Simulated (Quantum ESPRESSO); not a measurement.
# BaTe: density of states by element and shell

BaTe (space group Fm3̄m, No. 225); a = 6.820 Å. Computed with PBEsol in Quantum ESPRESSO (a plane-wave cutoff of 544 eV and 8 × 8 × 8 k-points). The curves are smoothed (Gaussian, σ = 0.17 eV). Zero is the top of the valence band.

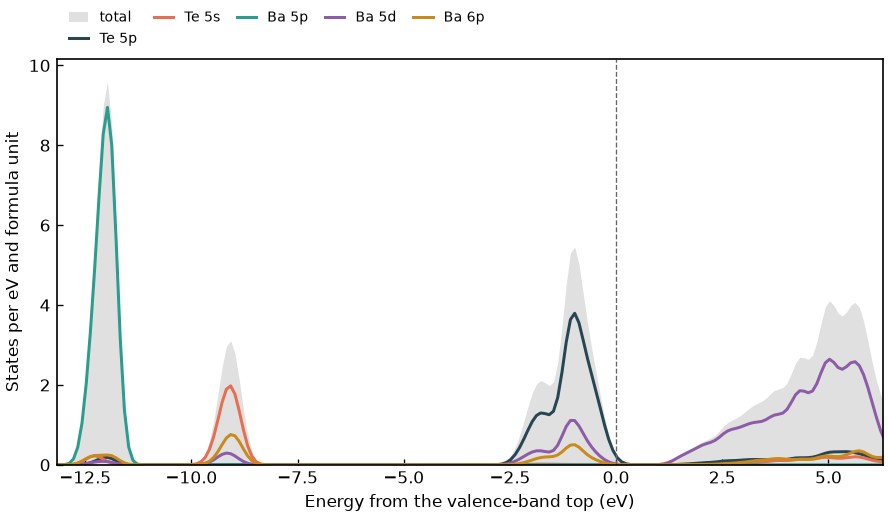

**Which shell makes up most of the top of the valence band?** Mainly Te 5p (75 %) with Ba 5d (16 %), counted over the uppermost 1 eV.

**Which shell gives the states between −12.6 and −11.7 eV, and how many electrons per formula unit do they hold?** Almost purely Ba 5p (91 %); 6 electrons.

**What are the lowest empty states made of?** Mostly Ba 5d (84 %), counted over 1.5 eV from the edge.

PBEsol as a rule gives too small a gap. Spin–orbit coupling is left out; it splits the Ba 5p level in two, over 1 eV apart.

Measured cost of this study's runs, whether or not they are used above (PBEsol, BaTe, 2 atoms, k-mesh 8×8×8, cutoff 544.2 eV), all on 4 MPI ranks of Arm Neoverse V1, shared host:

| program | run | wall time |
| --- | --- | --- |
| Quantum ESPRESSO's pw.x | SCF | 7.5 s |
| Quantum ESPRESSO's projwfc.x | projections | 1.3 s |

Each time is that of one step. Some steps read the files of earlier runs, which need not all be listed here.

[This study's Quantum ESPRESSO runs used version 7.5.]
